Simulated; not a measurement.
# Band structure of LuPt₃

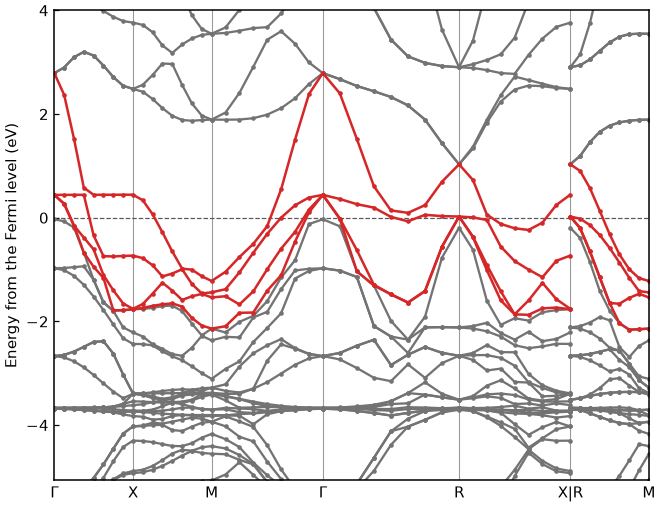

LuPt₃ (space group Pm3̄m, No. 221), a = 4.027 Å. The plot shows bands calculated with the LDA functional (a plane-wave cutoff of 420 eV and 8 × 8 × 8 k-points). Dots are the computed points. Zero is the Fermi level.

There is no gap: four bands pass through the Fermi level on the path. The lowest of them runs from −2.16 eV between M and R (about 25 % of the way from M) to 0.44 eV at Γ. Another, higher up, runs from −1.86 eV between R and X (about 50 % of the way from R) to 0.44 eV at Γ. Spin–orbit coupling is left out; with Pt in the crystal it would split and shift some of these bands, gaps included.

Cost of the run (SCF, states at listed k-points, bands and DOS, LDA, LuPt3, 4 atoms, k-mesh 8×8×8, cutoff 420 eV, dense mesh 12×12×12): 5.8 s of wall time on 4 threads of Intel Xeon Platinum 8488C (Sapphire Rapids), shared host.
